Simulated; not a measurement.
**7Li NMR of paramagnetic Li2CoP2O7**

Wanted: contact shifts and dipolar anisotropies of 7Li, 31P and 17O in paramagnetic Li2CoP2O7 at 298 K.

Program: an electronic-structure code. Level of theory: DFT, PBEsol+U, plane-wave PAW, default files (PAW set soft_2), collinear spin, scalar-relativistic. Results are calculated unless marked as measured.

## (1) Starting point

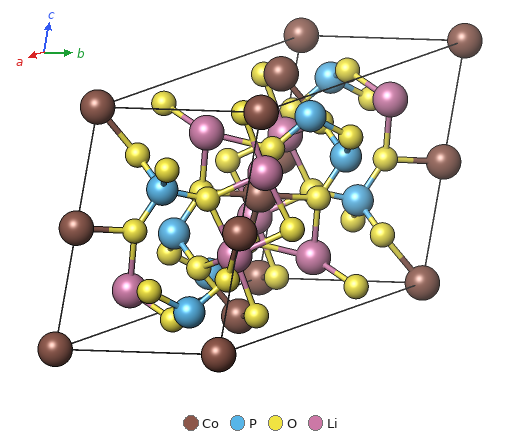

The cell as given, slightly off an axis (cobalt brown, phosphorus blue, oxygen yellow, lithium pink). This picture shows the conventional cell, with its axes. Bonds to atoms that aren't drawn are left out. Some periodic images of atoms are drawn too.

The cell is a computed entry of the Materials Project; it need not be the form that is stable at ambient conditions. The atoms were relaxed beforehand at this level of theory at fixed cell, with all moments parallel.

## (2) Saturated spin state

With all Co moments parallel, the spin density at each nucleus is that of the fully magnetised paramagnet. A Hubbard U holds the open shell closer to the ion than the plain functional does, which changes how much spin reaches the ligands.

Contents of input.yaml:

```yaml
crystal:
  lattice:
    - [7.250621, -2.802047, 0.0]
    - [7.250621, 2.802047, 0.0]
    - [-3.669063, 0.0, 7.001302]
  atoms:
    - { symbol: Co, position: [0.0, 0.0, 0.0], spin: 3.0 }
    - { symbol: Co, position: [0.0, 0.0, 0.5], spin: 3.0 }
    - { symbol: P, position: [0.7585491966, 0.4631581305, 0.8660374192] }
    - { symbol: P, position: [0.4631581305, 0.7585491966, 0.3660374192] }
    - { symbol: P, position: [0.5368418695, 0.2414508034, 0.6339625808] }
    - { symbol: P, position: [0.2414508034, 0.5368418695, 0.1339625808] }
    - { symbol: O, position: [0.5106084052, 0.4893915948, 0.75] }
    - { symbol: O, position: [0.4893915948, 0.5106084052, 0.25] }
    - { symbol: O, position: [0.954257742, 0.2754325836, 0.7287891656] }
    - { symbol: O, position: [0.6509886892, 0.7357705025, 0.9252419295] }
    - { symbol: O, position: [0.3400326915, 0.8758433664, 0.5389630027] }
    - { symbol: O, position: [0.2754325836, 0.954257742, 0.2287891656] }
    - { symbol: O, position: [0.7357705025, 0.6509886892, 0.4252419295] }
    - { symbol: O, position: [0.8758433664, 0.3400326915, 0.0389630027] }
    - { symbol: O, position: [0.1241566336, 0.6599673085, 0.9610369973] }
    - { symbol: O, position: [0.2642294975, 0.3490113108, 0.5747580705] }
    - { symbol: O, position: [0.7245674164, 0.045742258, 0.7712108344] }
    - { symbol: O, position: [0.6599673085, 0.1241566336, 0.4610369973] }
    - { symbol: O, position: [0.3490113108, 0.2642294975, 0.0747580705] }
    - { symbol: O, position: [0.045742258, 0.7245674164, 0.2712108344] }
    - { symbol: Li, position: [0.3568843813, 0.0559767108, 0.8148490001] }
    - { symbol: Li, position: [0.9440232892, 0.6431156187, 0.6851509999] }
    - { symbol: Li, position: [0.0559767108, 0.3568843813, 0.3148490001] }
    - { symbol: Li, position: [0.6431156187, 0.9440232892, 0.1851509999] }
magnetization:
  spin_polarized: true
kpoints:
  mp_grid: { grid: [5, 5, 3] }
scf:
  lower_state_search: "off"
  occupations: { method: fermi_dirac, width: 0.02 }
hamiltonian:
  xc: pbesol
  hubbard: [{ species: Co, l: d, u_eff: 3.3 }]
output:
  efg:
    contact_densities: true
    quadrupole_moments_barn: { Co: 0.42, O: -0.02558, Li: -0.0401 }
  forces: false
  write_density: true
  write_potential: true
  elf: true
  volumetric_format: npy
```

The run is started by

```
$ dft run input.yaml --threads 4 --pin off --max-ram 16384MiB --backend cpu --events-out ev --progress --plain --runs-dir out
```

Numbers of over 12 decimals in the logs are rounded to 6 here.

What it wrote:

```text
[a pick of lines, long numbers rounded; other set-up, energy and force rows are left out]
Functional definition: PBEsol
Crystal: 24 atoms, lattice volume = 284.485 Å³
Basis set: ecut = 420 eV, 5539 PW (Γ)
Symmetry: 4 space group operations
Magnetic group: BNS 15.85 (UNI 92), of the structure as read, at distance tolerance 6.6e-5 Å
k-points: 24 of 75
Functional: x = pbesol(κ = 0.804, μ = 0.123457), c = pbesol(β = 0.046)
SCF iter   1: F=—  HF=-21866.455846 eV  |F-HF|=—  |Δ(HF+E_count)|=         —  Δρ=2.90e-1 (↑8.48e-2 ↓2.90e-1)  dr2=3.72e2  dr2_m=3.23e1  M=0.600 μB ∫|m|=0.696 μB  β_m=0.30  ethr=3.10e-3  ⟨swp⟩=7.2  Hψ=22680  notcnv=0  defer=113
preconditioner: auto → Kerker (q_TF=auto, 2.452 Å⁻¹)  [metal: Δε(μ)=0.003 eV  Ē_g=16.108 eV  σ=0.020 eV  W_gap=0.03  n_scr=76 (ndim 8)  ℏωp=24.7 eV  f_vac=0.001  D(μ)=16.79/eV (n_scr^D=158)]
SCF iter   2: F=—  HF=-21825.863801 eV  |F-HF|=—  |Δ(HF+E_count)|=    4.06e1  Δρ=6.54e-2 (↑6.04e-2 ↓6.54e-2)  dr2=2.42e1  dr2_m=9.72e-1  M=6.000 μB ∫|m|=6.142 μB  β_m=0.30  ethr=3.10e-3  ⟨swp⟩=4.6  Hψ=11393  notcnv=0  defer=938
SCF iter   3: F=—  HF=-21821.483518 eV  |F-HF|=—  |Δ(HF+E_count)|=    4.38e0  Δρ=4.19e-2 (↑3.15e-2 ↓4.19e-2)  dr2=1.02e1  dr2_m=8.23e-1  M=6.000 μB ∫|m|=6.118 μB  β_m=0.30  ethr=3.10e-3  ⟨swp⟩=2.6  Hψ=9634  notcnv=0  defer=993
SCF iter   4: F=—  HF=-21820.350725 eV  |F-HF|=—  |Δ(HF+E_count)|=    1.13e0  Δρ=2.05e-2 (↑1.59e-2 ↓2.05e-2)  dr2=2.47e0  dr2_m=3.09e-1  M=6.000 μB ∫|m|=6.110 μB  β_m=0.30  ethr=3.10e-3  ⟨swp⟩=3.1  Hψ=9847  notcnv=0  defer=1000
SCF iter   5: F=—  HF=-21820.710362 eV  |F-HF|=—  |Δ(HF+E_count)|=   3.60e-1  Δρ=1.64e-2 (↑1.11e-2 ↓1.64e-2)  dr2=1.18e0  dr2_m=1.86e-1  M=6.000 μB ∫|m|=6.130 μB  β_m=0.53  ethr=1.64e-3  ⟨swp⟩=2.6  Hψ=5189  notcnv=0  defer=1000
SCF iter   6: F=—  HF=-21821.417237 eV  |F-HF|=—  |Δ(HF+E_count)|=   7.07e-1  Δρ=8.71e-3 (↑5.12e-3 ↓8.71e-3)  dr2=4.72e-1  dr2_m=4.88e-2  M=6.000 μB ∫|m|=6.111 μB  β_m=0.76  ethr=7.86e-4  ⟨swp⟩=3.0  Hψ=7104  notcnv=0  defer=1027
SCF iter   7: F=—  HF=-21821.684782 eV  |F-HF|=—  |Δ(HF+E_count)|=   2.68e-1  Δρ=5.16e-3 (↑3.46e-3 ↓5.16e-3)  dr2=2.02e-1  dr2_m=7.34e-3  M=6.000 μB ∫|m|=6.095 μB  β_m=0.78  ethr=3.14e-4  ⟨swp⟩=3.9  Hψ=7957  notcnv=0  defer=1027
SCF iter   8: F=—  HF=-21821.694250 eV  |F-HF|=—  |Δ(HF+E_count)|=   9.47e-3  Δρ=3.42e-3 (↑1.71e-3 ↓3.42e-3)  dr2=6.00e-2  dr2_m=6.04e-3  M=6.000 μB ∫|m|=6.085 μB  β_m=0.89  ethr=1.35e-4  ⟨swp⟩=3.5  Hψ=8779  notcnv=0  defer=1019
preconditioner: auto → Resta (q_TF=auto, 2.452 Å⁻¹)  ε∞=3.7  [insulator: Δε(μ)=2.295 eV  Ē_g=15.149 eV  σ=0.020 eV  W_gap=1.00  n_scr=76 (ndim 8)  ℏωp=24.7 eV  f_vac=0.114  D(μ)=0.00/eV (n_scr^D=0)  ε∞_Penn≈3.7]
SCF iter   9: F=—  HF=-21821.761023 eV  |F-HF|=—  |Δ(HF+E_count)|=   6.68e-2  Δρ=2.48e-3 (↑9.39e-4 ↓2.48e-3)  dr2=1.34e-2  dr2_m=3.55e-3  M=6.000 μB ∫|m|=6.081 μB  β_m=0.95  ethr=4.00e-5  ⟨swp⟩=3.1  Hψ=8961  notcnv=0  defer=1018
SCF iter  10: F=—  HF=-21821.802573 eV  |F-HF|=—  |Δ(HF+E_count)|=   4.16e-2  Δρ=2.11e-3 (↑1.17e-3 ↓2.11e-3)  dr2=1.18e-2  dr2_m=2.11e-3  M=6.000 μB ∫|m|=6.081 μB  β_m=0.97  ethr=8.92e-6  ⟨swp⟩=3.1  Hψ=8454  notcnv=0  defer=1018
[...]
SCF iter  39: F=—  HF=-21821.852783 eV  |F-HF|=—  |Δ(HF+E_count)|=   3.93e-4  Δρ=3.56e-4 (↑3.01e-5 ↓3.56e-4)  dr2=7.34e-5  dr2_m=8.14e-5  M=6.000 μB ∫|m|=6.067 μB  β_m=0.24  ethr=8.48e-9  ⟨swp⟩=3.5  Hψ=10723  notcnv=0  defer=1018  recentre
SCF iter  40: F=—  HF=-21821.853415 eV  |F-HF|=—  |Δ(HF+E_count)|=   6.32e-4  Δρ=1.76e-4 (↑1.42e-5 ↓1.76e-4)  dr2=1.85e-5  dr2_m=1.97e-5  M=6.000 μB ∫|m|=6.066 μB  β_m=0.38  ethr=8.48e-9  ⟨swp⟩=3.2  Hψ=10311  notcnv=0  defer=1018
SCF iter  41: F=—  HF=-21821.854113 eV  |F-HF|=—  |Δ(HF+E_count)|=   6.98e-4  Δρ=1.15e-4 (↑2.20e-5 ↓1.15e-4)  dr2=9.60e-6  dr2_m=8.33e-6  M=6.000 μB ∫|m|=6.066 μB  β_m=1.00  ethr=8.48e-9  ⟨swp⟩=3.5  Hψ=11593  notcnv=0  defer=1018
SCF iter  42: F=—  HF=-21821.855167 eV  |F-HF|=—  |Δ(HF+E_count)|=   1.05e-3  Δρ=1.23e-4 (↑3.40e-5 ↓1.23e-4)  dr2=1.75e-5  dr2_m=8.70e-6  M=6.000 μB ∫|m|=6.066 μB  β_m=0.29  ethr=6.40e-9  ⟨swp⟩=3.8  Hψ=12005  notcnv=0  defer=1018
SCF iter  43: F=—  HF=-21821.856348 eV  |F-HF|=—  |Δ(HF+E_count)|=   1.18e-3  Δρ=1.91e-4 (↑1.27e-5 ↓1.91e-4)  dr2=1.81e-5  dr2_m=2.37e-5  M=6.000 μB ∫|m|=6.066 μB  ethr=6.40e-9  ⟨swp⟩=13.9  Hψ=35444  notcnv=0
SCF iter  44: F=—  HF=-21821.857989 eV  |F-HF|=—  |Δ(HF+E_count)|=   1.64e-3  Δρ=7.56e-5 (↑7.56e-5 ↓5.87e-5)  dr2=1.11e-5  dr2_m=7.28e-6  M=6.000 μB ∫|m|=6.067 μB  ethr=6.40e-9  ⟨swp⟩=6.8  Hψ=32910  notcnv=0
SCF iter  45: F=—  HF=-21821.858511 eV  |F-HF|=—  |Δ(HF+E_count)|=   5.21e-4  Δρ=2.51e-5 (↑2.51e-5 ↓2.10e-5)  dr2=2.60e-6  dr2_m=5.14e-7  M=6.000 μB ∫|m|=6.067 μB  ethr=6.40e-9  ⟨swp⟩=6.6  Hψ=22198  notcnv=0
SCF iter  46: F=—  HF=-21821.858518 eV  |F-HF|=—  |Δ(HF+E_count)|=   6.85e-6  Δρ=4.29e-6 (↑4.29e-6 ↓3.78e-6)  dr2=1.28e-7  dr2_m=3.21e-9  M=6.000 μB ∫|m|=6.067 μB  ethr=1.73e-9  ⟨swp⟩=4.2  Hψ=18600  notcnv=0
SCF iter  47: F=-21821.858518 eV  HF=-21821.858518 eV  |F-HF|=1.68e-9  |Δ(HF+E_count)|=   2.35e-7  Δρ=9.43e-7 (↑9.43e-7 ↓9.00e-7)  dr2=3.47e-9  dr2_m=8.16e-10  M=6.000 μB ∫|m|=6.067 μB  ethr=6.67e-11  ⟨swp⟩=2.5  Hψ=15782  notcnv=0
[...]
atom   6  P  V_zz =    +5.178367   η = 0.5908   by run symmetry: allowed
            electrostatic potential = -1488.008121 V   contact ρ = 15950.213380 e/Å³   contact ρ_s (e/Å³): all electrons +0.058798, valence +0.058977
  atom   7  O  V_zz =   +11.920208   η = 0.6769   by run symmetry: allowed   C_q = -7.3729 MHz
            electrostatic potential = -618.059507 V   contact ρ = 2142.369363 e/Å³   contact ρ_s (e/Å³): all electrons +0.001772, valence +0.004142
  atom   8  O  V_zz =   +11.920208   η = 0.6769   by run symmetry: allowed   C_q = -7.3729 MHz
            electrostatic potential = -618.059507 V   contact ρ = 2142.369363 e/Å³   contact ρ_s (e/Å³): all electrons +0.001772, valence +0.004142
  atom   9  O  V_zz =    +8.872440   η = 0.3162   by run symmetry: allowed   C_q = -5.4878 MHz
            electrostatic potential = -618.999027 V   contact ρ = 2142.664637 e/Å³   contact ρ_s (e/Å³): all electrons +0.579372, valence +0.649967
  atom  10  O  V_zz =    +8.356068   η = 0.0679   by run symmetry: allowed   C_q = -5.1684 MHz
            electrostatic potential = -619.565976 V   contact ρ = 2142.649197 e/Å³   contact ρ_s (e/Å³): all electrons +0.040677, valence +0.056647
  atom  11  O  V_zz =    +8.518761   η = 0.5166   by run symmetry: allowed   C_q = -5.2690 MHz
            electrostatic potential = -619.062466 V   contact ρ = 2142.450752 e/Å³   contact ρ_s (e/Å³): all electrons +0.387137, valence +0.467474
  atom  12  O  V_zz =    +8.872440   η = 0.3162   by run symmetry: allowed   C_q = -5.4878 MHz
            electrostatic potential = -618.999027 V   contact ρ = 2142.664637 e/Å³   contact ρ_s (e/Å³): all electrons +0.579372, valence +0.649967
  atom  13  O  V_zz =    +8.356068   η = 0.0679   by run symmetry: allowed   C_q = -5.1684 MHz
            electrostatic potential = -619.565976 V   contact ρ = 2142.649197 e/Å³   contact ρ_s (e/Å³): all electrons +0.040677, valence +0.056647
  atom  14  O  V_zz =    +8.518761   η = 0.5166   by run symmetry: allowed   C_q = -5.2690 MHz
            electrostatic potential = -619.062466 V   contact ρ = 2142.450752 e/Å³   contact ρ_s (e/Å³): all electrons +0.387137, valence +0.467474
  atom  15  O  V_zz =    +8.518761   η = 0.5166   by run symmetry: allowed   C_q = -5.2690 MHz
            electrostatic potential = -619.062466 V   contact ρ = 2142.450752 e/Å³   contact ρ_s (e/Å³): all electrons +0.387137, valence +0.467474
  atom  16  O  V_zz =    +8.356068   η = 0.0679   by run symmetry: allowed   C_q = -5.1684 MHz
            electrostatic potential = -619.565976 V   contact ρ = 2142.649197 e/Å³   contact ρ_s (e/Å³): all electrons +0.040677, valence +0.056647
  atom  17  O  V_zz =    +8.872440   η = 0.3162   by run symmetry: allowed   C_q = -5.4878 MHz
            electrostatic potential = -618.999027 V   contact ρ = 2142.664637 e/Å³   contact ρ_s (e/Å³): all electrons +0.579372, valence +0.649967
  atom  18  O  V_zz =    +8.518761   η = 0.5166   by run symmetry: allowed   C_q = -5.2690 MHz
            electrostatic potential = -619.062466 V   contact ρ = 2142.450752 e/Å³   contact ρ_s (e/Å³): all electrons +0.387137, valence +0.467474
  atom  19  O  V_zz =    +8.356068   η = 0.0679   by run symmetry: allowed   C_q = -5.1684 MHz
            electrostatic potential = -619.565976 V   contact ρ = 2142.649197 e/Å³   contact ρ_s (e/Å³): all electrons +0.040677, valence +0.056647
  atom  20  O  V_zz =    +8.872440   η = 0.3162   by run symmetry: allowed   C_q = -5.4878 MHz
            electrostatic potential = -618.999027 V   contact ρ = 2142.664637 e/Å³   contact ρ_s (e/Å³): all electrons +0.579372, valence +0.649967
  atom  21  Li V_zz =    +0.239301   η = 0.3686   by run symmetry: allowed   C_q = -0.2320 MHz
            electrostatic potential = -167.522948 V   contact ρ = 92.920678 e/Å³   contact ρ_s (e/Å³): all electrons +0.001159, valence +0.001136
  atom  22  Li V_zz =    +0.239301   η = 0.3686   by run symmetry: allowed   C_q = -0.2320 MHz
            electrostatic potential = -167.522948 V   contact ρ = 92.920678 e/Å³   contact ρ_s (e/Å³): all electrons +0.001159, valence +0.001136
  atom  23  Li V_zz =    +0.239301   η = 0.3686   by run symmetry: allowed   C_q = -0.2320 MHz
            electrostatic potential = -167.522948 V   contact ρ = 92.920678 e/Å³   contact ρ_s (e/Å³): all electrons +0.001159, valence +0.001136
  atom  24  Li V_zz =    +0.239301   η = 0.3686   by run symmetry: allowed   C_q = -0.2320 MHz
            electrostatic potential = -167.522948 V   contact ρ = 92.920678 e/Å³   contact ρ_s (e/Å³): all electrons +0.001159, valence +0.001136
--- Band table (eV; the first three rows and the last of 48) ---
  k-point 0 ↑: bands = ["-91.8265", "-91.8265", "-55.5992", "-55.5992", "-55.2995", "-55.2995", "-54.7984", "-54.7980", "-38.5209", "-38.5191", "-38.5105", "-38.5088", "-17.5137", "-17.3582", "-16.1271", "-16.1039", "-14.9355", "-14.7578", "-14.4611", "-14.2135", "-14.1510", "-14.1026", "-14.0572", "-14.0201", "-14.0013", "-13.9743", "-5.7420", "-5.6927", "-4.4365", "-3.1060", "-2.9470", "-2.8851", "-2.8417", "-2.369 [...]
  k-point 1 ↑: bands = ["-91.8266", "-91.8265", "-55.5992", "-55.5992", "-55.2995", "-55.2995", "-54.7983", "-54.7981", "-38.5205", "-38.5196", "-38.5101", "-38.5092", "-17.4778", "-17.4003", "-16.1179", "-16.1065", "-14.9026", "-14.8196", "-14.3713", "-14.2283", "-14.1803", "-14.1192", "-14.0428", "-14.0235", "-14.0026", "-13.9878", "-5.7227", "-5.6977", "-4.2148", "-3.6245", "-3.0470", "-2.9202", "-2.3538", "-2.268 [...]
  k-point 2 ↑: bands = ["-91.8266", "-91.8265", "-55.5992", "-55.5992", "-55.2995", "-55.2995", "-54.7984", "-54.7980", "-38.5208", "-38.5193", "-38.5103", "-38.5090", "-17.4971", "-17.3724", "-16.1244", "-16.1058", "-14.9324", "-14.7713", "-14.4517", "-14.2059", "-14.1599", "-14.0998", "-14.0646", "-14.0444", "-14.0209", "-13.9321", "-5.7873", "-5.6579", "-4.3401", "-3.1089", "-3.0740", "-2.9565", "-2.8054", "-2.393 [...]
  k-point 23 ↓: bands = ["-88.6456", "-88.6455", "-52.2494", "-52.2494", "-52.0953", "-52.0953", "-52.0094", "-52.0092", "-38.5202", "-38.5195", "-38.5098", "-38.5091", "-17.4202", "-17.3934", "-16.1042", "-15.9960", "-14.8328", "-14.7943", "-14.2916", "-14.1527", "-14.0798", "-14.0611", "-14.0011", "-13.9630", "-13.9208", "-13.8997", "-5.7414", "-5.6410", "-3.9877", "-3.5017", "-2.7625", "-2.5151", "-2.1808", "-2.01 [...]
Occupation matrices written to <dir>
[key lines of the parts left out:]
SCF converged after 48 iterations
Magnetization: 6.0000 μB (78.0000 up, 72.0000 down)
Free energy (F): -21821.858518 eV
Fermi energy:    5.322130 eV
```

Run time: 5.9 min. Hardware: 4 threads of Arm Neoverse V1, shared host; peak memory 3.9 GiB.

The cell holds 6.00 μB on 2 Co, so S = 1.50. The contact field is B = (2μ₀/3) μB ρ_s, 7.769 T for 1 e/Å³, and A_iso = γB/(2πS) sums over all ions. The valence part leaves out the polarisation of the shells that the files keep in the core (H has none; for Li and Na most or all inner electrons count as valence):

| site | atom | atoms in cell | links to Co | field (T) | valence part (T) | A_iso (MHz) |
| --- | --- | --- | --- | --- | --- | --- |
| Li | 21 | 4 | 1 Co through links of 93 to 98° (2) | 0.00900 | 0.00882 | 0.0993 |
| P | 3 | 4 | 2 Co through links of 120° (1) and 131° (1) | 0.457 | 0.458 | 5.25 |
| O(1) | 7 | 2 | no Co within 3.2 Å | 0.0138 | 0.0322 | -0.0530 |
| O(2) | 9 | 4 | bonded to 1 Co at 2.01 Å | 4.50 | 5.05 | -17.3 |
| O(3) | 10 | 4 | no Co within 3.2 Å | 0.316 | 0.440 | -1.22 |
| O(4) | 11 | 4 | bonded to 1 Co at 1.95 Å | 3.01 | 3.63 | -11.6 |

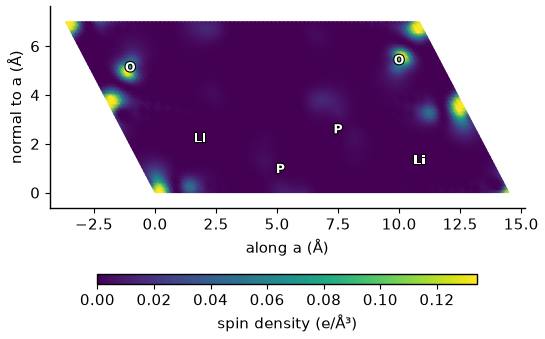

Spin density in the ac plane of the conventional cell at fractional y = 0.148, with atoms of P and O and Li within 0.2 Å of it.

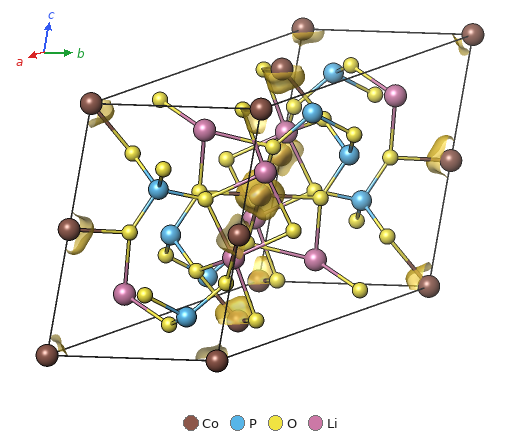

Surface of spin density = 0.46 e/Å³, which holds about 70 % of the integral of its size. Bonds to atoms that aren't drawn are left out.

(Part 1 of 2 ends here.)

[Logs are printed without paths, hosts, clocks, repeated set-up lines and the standing remarks that a program may print on its own settings, such as how far it seeks lower states.]

[Hosts, paths, dates, database ids (printed as entryN), source tags and the programs' standing remarks are cut or masked in the printed files.]
